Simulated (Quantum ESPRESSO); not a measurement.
# EuGe2: parallel and opposed starts

A self-consistent run ends on one state, which hangs on the start. Several orders of EuGe2 are started in Quantum ESPRESSO and their energies compared.

Calculated with Quantum ESPRESSO 7.5; PBE with U = 4.8 eV on Eu f (atomic projectors); plane waves with SSSP 1.3 efficiency PBE potentials, no spin-orbit coupling.

**1. Set-up**

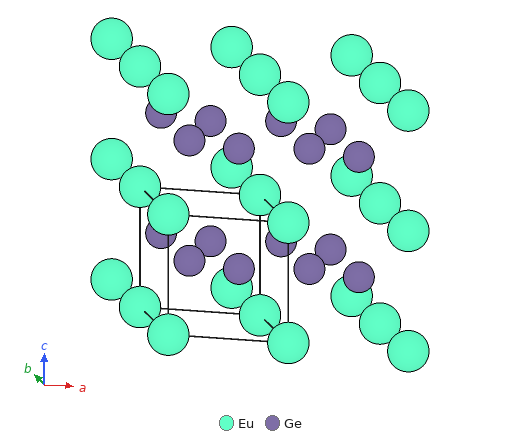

The starting structure, seen slightly off an axis (europium green, germanium purple). 2×2×2 cells are drawn. Some periodic images of atoms are drawn too.

The cell comes from Materials Project 2023-11-01, a database of computed structures, and need not be the stable phase.

The settings of this session are cheaper than careful work needs (see the inputs), so it shows what such settings give, not the properties of the crystal.

**2. Run 1, typed as ferro +**

The signs are those of the starting moments on the seeded atoms, the atoms that are given a moment.

File pw.in:

```
&CONTROL
  calculation = 'scf'
  prefix = 'pwscf'
  outdir = './tmp'
  pseudo_dir = './pseudo'
  disk_io = 'nowf'
/
&SYSTEM
  ibrav = 0
  celldm(1) = 8
  nat = 3
  ntyp = 2
  ecutwfc = 38
  ecutrho = 300
  nbnd = 34
  occupations = 'smearing'
  smearing = 'fd'
  degauss = 0.00734986
  nspin = 2
  starting_magnetization(1) = 0.4118
  starting_magnetization(2) = 0
/
&ELECTRONS
  conv_thr = 6d-09
  electron_maxstep = 150
  mixing_beta = 0.3
/
ATOMIC_SPECIES
Eu    151.9640 Eu.paw.z_17.atompaw.wentzcovitch.v1.2.upf
Ge     72.6300 ge_pbe_v1.4.uspp.F.UPF
CELL_PARAMETERS alat
   1.0294878053854    0.0000000000000    0.0000000000000
  -0.5147439026809    0.8915625923449    0.0000000000000
   0.0000000000000    0.0000000000000    1.0135138195668
ATOMIC_POSITIONS crystal
Eu      0.0000000000    0.0000000000    0.0000000000
Ge      0.6666666700    0.3333333300    0.5157329300
Ge      0.3333333300    0.6666666700    0.4842670700
K_POINTS automatic
8 8 8 0 0 0
HUBBARD {atomic}
U Eu-4f 4.8000
```

On the command line:

```bash
OMP_NUM_THREADS=1 mpirun -n 4 pw.x -nk 4 -in pw.in > pw.out
```

Log:

```text
Program PWSCF v.7.5 starts

     file Eu.paw.z_17.atompaw.wentzcovitch.v1.2.upf: wavefunction(s)  6S 0P 5D 0D 4F 0F renormalized
     Message from routine setup:
     using ibrav=0 with symmetry is DISCOURAGED, use correct ibrav instead

     K-points division:     npool     =       4
     Subspace diagonalization in iterative solution of the eigenvalue problem:

     G-vector sticks info
     --------------------
     sticks:   dense  smooth     PW     G-vecs:    dense   smooth      PW
     Sum        1393     703    211                41781    15073    2543

     Using Slab Decomposition

     bravais-lattice index     =            0
     lattice parameter (alat)  =       8.0000  a.u.
     unit-cell volume          =     476.2913 (a.u.)^3
     number of atoms/cell      =            3
     number of atomic types    =            2
     number of electrons       =        45.00
     number of Kohn-Sham states=           34
     kinetic-energy cutoff     =      38.0000  Ry
     charge density cutoff     =     300.0000  Ry
     scf convergence threshold =      6.0E-09
     mixing beta               =       0.3000
     number of iterations used =            8  plain     mixing
     Exchange-correlation=  SLA  PW   PBX  PBC
                           (   1   4   3   4   0   0   0)
     Hubbard projectors: atomic
     Hubbard parameters of DFT+U (Dudarev formulation) in eV:
     U(Eu-4f) =  4.8000

     Internal variables: lda_plus_u =T, lda_plus_u_kind = 0

     Internal variables: orbital_resolved =F, hub_pot_fix =F, apply_U = F

     celldm(1)=   8.000000  celldm(2)=   0.000000  celldm(3)=   0.000000
     celldm(4)=   0.000000  celldm(5)=   0.000000  celldm(6)=   0.000000

     crystal axes: (cart. coord. in units of alat)
               a(1) = (   1.029488   0.000000   0.000000 )
               a(2) = (  -0.514744   0.891563   0.000000 )
               a(3) = (   0.000000   0.000000   1.013514 )

     reciprocal axes: (cart. coord. in units 2 pi/alat)
               b(1) = (  0.971357  0.560813 -0.000000 )
               b(2) = (  0.000000  1.121626  0.000000 )
               b(3) = (  0.000000 -0.000000  0.986666 )

     PseudoPot. # 1 for Eu read from file:
     Eu.paw.z_17.atompaw.wentzcovitch.v1.2.upf
     Pseudo is Projector augmented-wave + core cor, Zval = 17.0
     Generated using ATOMPAW code
     Shape of augmentation charge: BESSEL
     Using radial grid of 1109 points,  8 beta functions with:
                l(1) =   0
                l(2) =   0
                l(3) =   1
                l(4) =   1
                l(5) =   2
                l(6) =   2
                l(7) =   3
                l(8) =   3
     Q(r) pseudized with 0 coefficients

     PseudoPot. # 2 for Ge read from file:
     ge_pbe_v1.4.uspp.F.UPF
     Pseudo is Ultrasoft + core correction, Zval = 14.0
     Generated by new atomic code, or converted to UPF format
     Using radial grid of  873 points,  6 beta functions with:
                l(1) =   0
                l(2) =   0
                l(3) =   1
                l(4) =   1
                l(5) =   2
                l(6) =   2
     Q(r) pseudized with  8 coefficients,  rinner =    1.400   1.400   1.400
                                                       1.400   1.400

     atomic species   valence    mass     pseudopotential
     Eu               17.00   151.96400     Eu( 1.00)
     Ge               14.00    72.63000     Ge( 1.00)

     Starting magnetic structure
     atomic species   magnetization
     Eu              0.412
     Ge              0.000

     12 Sym. Ops., with inversion, found

   Cartesian axes

     site n.     atom                  positions (alat units)
         1        Eu     tau(   1) = (   0.0000000   0.0000000   0.0000000  )
         2        Ge     tau(   2) = (   0.5147439   0.2971875   0.5227025  )
         3        Ge     tau(   3) = (  -0.0000000   0.5943751   0.4908114  )

     number of k points=    65  Fermi-Dirac smearing, width (Ry)=  0.0073
                       cart. coord. in units 2pi/alat
        k(    1) = (   0.0000000   0.0000000   0.0000000), wk =   0.0019531
        k(    2) = (   0.0000000   0.0000000   0.1233333), wk =   0.0039062
        k(    3) = (   0.0000000   0.0000000   0.2466666), wk =   0.0039062
        k(    4) = (   0.0000000   0.0000000   0.3699999), wk =   0.0039062
        k(    5) = (   0.0000000   0.0000000  -0.4933332), wk =   0.0019531
        [... 60 further k-points ...]

     Dense  grid:    41781 G-vectors     FFT dimensions: (  45,  45,  45)

     Smooth grid:    15073 G-vectors     FFT dimensions: (  36,  36,  32)

     Check: negative core charge=   -0.000001
     Generating pointlists ...
     new r_m :   0.3180 (alat units)  2.5437 (a.u.) for type    1
     new r_m :   0.2455 (alat units)  1.9643 (a.u.) for type    2

     Initial potential from superposition of free atoms

     starting charge      44.9935, renormalised to      45.0000

     STARTING HUBBARD OCCUPATIONS:

     =================== HUBBARD OCCUPATIONS ===================
     ------------------------ ATOM    1 ------------------------
     Tr[ns(  1)] (up, down, total) =   6.00000  0.00000  6.00000
     Atomic magnetic moment for atom   1 =   6.00000
     [... lines left out ...]
     Number of occupied Hubbard levels =    6.0000

     Atomic wfc used for Hubbard projectors are NOT orthogonalized

     Starting wfcs are   50 randomized atomic wfcs
     Checking if some PAW data can be deallocated...

     Self-consistent Calculation

     iteration #  1     ecut=    38.00 Ry     beta= 0.30
     Davidson diagonalization with overlap
     ethr =  1.00E-02,  avg # of iterations =  3.1

     =================== HUBBARD OCCUPATIONS ===================
     ------------------------ ATOM    1 ------------------------
     Tr[ns(  1)] (up, down, total) =   7.02936  0.02099  7.05035
     Atomic magnetic moment for atom   1 =   7.00838
     [... lines left out ...]
     Number of occupied Hubbard levels =    7.0503

     total energy              =   -1069.73592358 Ry
     estimated scf accuracy    <       0.56846867 Ry

     total magnetization       =     7.46 Bohr mag/cell
     absolute magnetization    =     7.53 Bohr mag/cell

     iteration #  2     ecut=    38.00 Ry     beta= 0.30
     Davidson diagonalization with overlap
     ethr =  1.26E-03,  avg # of iterations =  2.4

     total energy              =   -1069.88034513 Ry
     estimated scf accuracy    <       0.08982236 Ry

     total magnetization       =     7.21 Bohr mag/cell
     absolute magnetization    =     7.29 Bohr mag/cell

     iteration #  3     ecut=    38.00 Ry     beta= 0.30
     Davidson diagonalization with overlap
     ethr =  2.00E-04,  avg # of iterations =  5.2

     total energy              =   -1069.91767789 Ry
     estimated scf accuracy    <       0.03501362 Ry

     total magnetization       =     7.12 Bohr mag/cell
     absolute magnetization    =     7.20 Bohr mag/cell

     [... further iterations left out ...]

     iteration #  9     ecut=    38.00 Ry     beta= 0.30
     Davidson diagonalization with overlap
     ethr =  7.27E-09,  avg # of iterations =  3.3

     total energy              =   -1069.92595488 Ry
     estimated scf accuracy    <       0.00000137 Ry

     total magnetization       =     7.03 Bohr mag/cell
     absolute magnetization    =     7.11 Bohr mag/cell

     iteration # 10     ecut=    38.00 Ry     beta= 0.30
     Davidson diagonalization with overlap
     ethr =  3.04E-09,  avg # of iterations =  3.4

     total energy              =   -1069.92595449 Ry
     estimated scf accuracy    <       0.00000735 Ry

     total magnetization       =     7.03 Bohr mag/cell
     absolute magnetization    =     7.11 Bohr mag/cell

     iteration # 11     ecut=    38.00 Ry     beta= 0.30
     Davidson diagonalization with overlap
     ethr =  3.04E-09,  avg # of iterations =  2.7

     total energy              =   -1069.92595671 Ry
     estimated scf accuracy    <       0.00000078 Ry

     total magnetization       =     7.03 Bohr mag/cell
     absolute magnetization    =     7.11 Bohr mag/cell

     iteration # 12     ecut=    38.00 Ry     beta= 0.30
     Davidson diagonalization with overlap
     ethr =  1.74E-09,  avg # of iterations =  2.1

     Magnetic moment per site  (integrated on atomic sphere of radius R)
     atom   1 (R=0.318)  charge= 15.1306  magn=  6.8660
     atom   2 (R=0.246)  charge= 11.9613  magn= -0.0141
     atom   3 (R=0.246)  charge= 11.9613  magn= -0.0141

     End of self-consistent calculation

     =================== HUBBARD OCCUPATIONS ===================
     ------------------------ ATOM    1 ------------------------
     Tr[ns(  1)] (up, down, total) =   6.90717  0.01138  6.91855
     Atomic magnetic moment for atom   1 =   6.89579
     [... lines left out ...]
     Number of occupied Hubbard levels =    6.9186

     Number of k-points >= 100: set verbosity='high' to print the bands.

     the Fermi energy is    11.2312 ev

!    total energy              =   -1069.92595694 Ry
     estimated scf accuracy    <          4.3E-09 Ry
     smearing contrib. (-TS)   =      -0.00341237 Ry
     internal energy E=F+TS    =   -1069.92254457 Ry

     The total energy is F=E-TS. E is the sum of the following terms:
     one-electron contribution =    -328.08262551 Ry
     hartree contribution      =     206.17846361 Ry
     xc contribution           =    -138.06158135 Ry
     ewald contribution        =    -353.20940487 Ry
     Hubbard energy            =       0.01809945 Ry
     one-center paw contrib.   =    -456.76549589 Ry

     total magnetization       =     7.03 Bohr mag/cell
     absolute magnetization    =     7.11 Bohr mag/cell

     convergence has been achieved in  12 iterations

=------------------------------------------------------------------------------=
   JOB DONE.
=------------------------------------------------------------------------------=
```

Wall time 33 s (4 MPI ranks of Intel Xeon 6975P-C (Granite Rapids), shared host); peak memory 0.98 GiB; 2.2 min of CPU time.

Spin moment in the atom's sphere by atom:

```
atom  spin moment in the atom's sphere (μB)
 Eu1                                   6.87
 Ge2                                  -0.01
 Ge3                                  -0.01
```

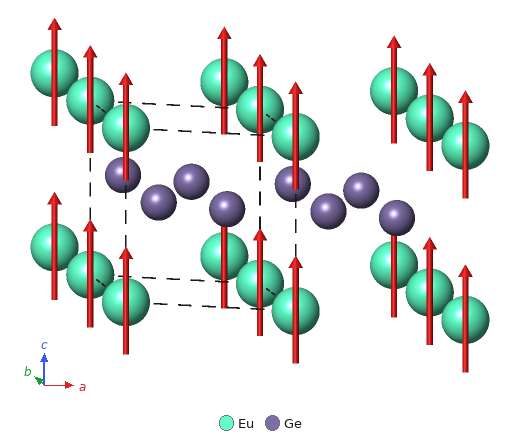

Spin moment in the atom's sphere as arrows, the longest 6.87 μB. Up and down stand for the sign. Arrows give size and sign along the axis of quantisation, drawn up and down the page. 2×2×1 cells are drawn. Some periodic images of atoms are drawn too.

Read from the output:

```
smearing term TS       : 0.04643 eV
magnetization          : 7.03 μB
absolute magnetization : 7.109 μB
final state            : ferromagnetic
```

(Part 1 of 3 ends here.)

[Logs and program files are shortened in this print: banners, set-up blocks, solver, clock and traceback lines can be left out without a mark of their own.]

[Logs are printed without paths, hosts, clocks, repeated set-up lines and the standing remarks that a program may print on its own settings, such as how far it seeks lower states.]

[Hosts, paths, dates, database ids (printed as entryN), source tags and the programs' standing remarks are cut or masked in the printed files.]

[Where a cell is said to come from a database of computed structures, the database is the Materials Project.]
